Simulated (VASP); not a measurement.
# Pt₃Te₄: electron bands

Pt₃Te₄ in the trigonal space group R3̄m; a = 3.998 Å and c = 35.015 Å. These bands were computed with PBEsol in VASP (7 × 7 × 7 k-points). Dots are the computed points. Zero is the Fermi level.

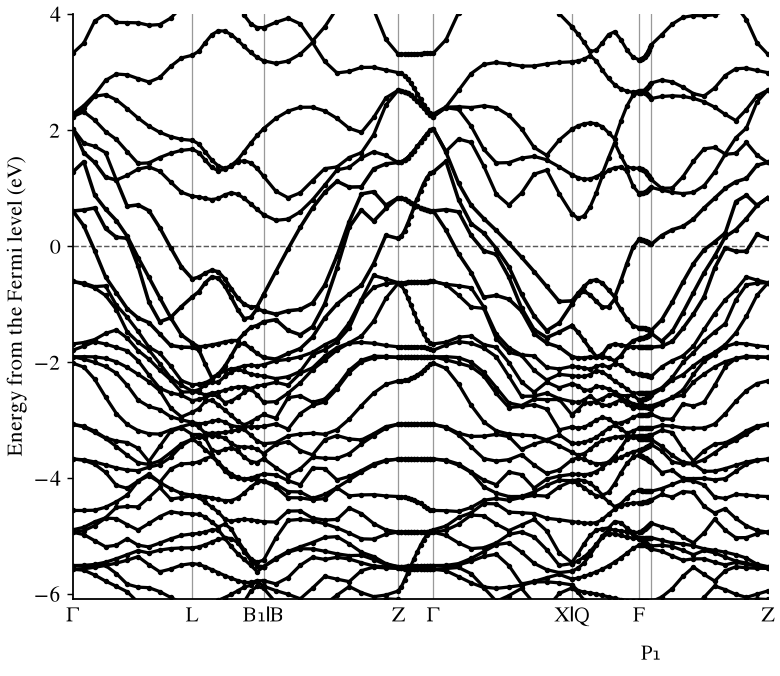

There is no gap: four bands pass through the Fermi level on the path. The lowest of them runs from −2.28 eV between L and B₁ (about 27 % of the way from L) to 0.68 eV between Γ and Z (about 45 % of the way from Γ). Another, higher up, runs from −1.91 eV between Q and F (about 36 % of the way from Q) to 0.82 eV at Z. Spin–orbit coupling is left out; with Pt and Te in the crystal it would split and shift some of these bands, gaps included.

Run time: 59 s on 4 MPI ranks of Intel Xeon 6975P-C (Granite Rapids), shared host (VASP, SCF and bands, PBEsol, Te4Pt3, 7 atoms, k-mesh 7×7×7, cutoff 400 eV).
